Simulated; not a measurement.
# SnN₂H₈Cl₆: crystal structure

SnN₂H₈Cl₆ in the cubic space group Fm3̄m; a = 9.681 Å. Cell and atoms were relaxed with LDA.

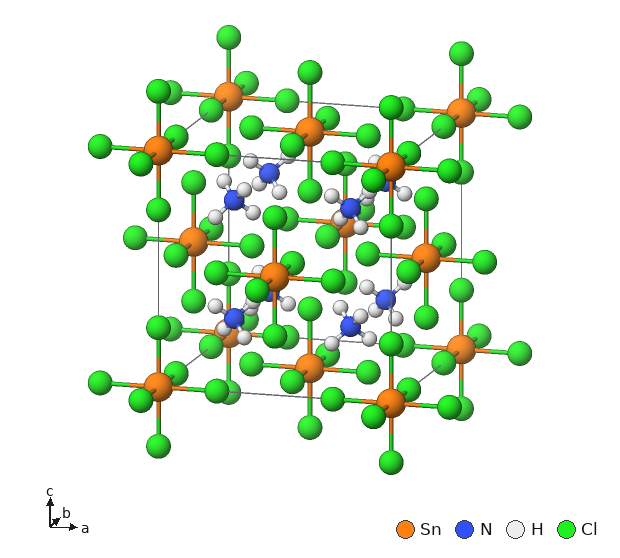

Atoms beyond the cell are drawn where they complete the neighbours of those inside.

**How many Cl atoms surround each Sn, and how are they arranged?** Six Cl, at the corners of a regular octahedron, 2.43 Å away.

**How many N atoms surround each H, and how far away?** One N, 1.04 Å away.

**And seen from N: to which atoms is it bound?** To four H.

**And seen from Cl: to which atoms is it bound?** To one Sn.

Run time: 9.6 s on 8 threads of Arm Neoverse N1, shared host (cell relaxation, LDA, SnH8N2Cl6, 17 atoms, k-mesh 3×3×3, cutoff 420 eV).
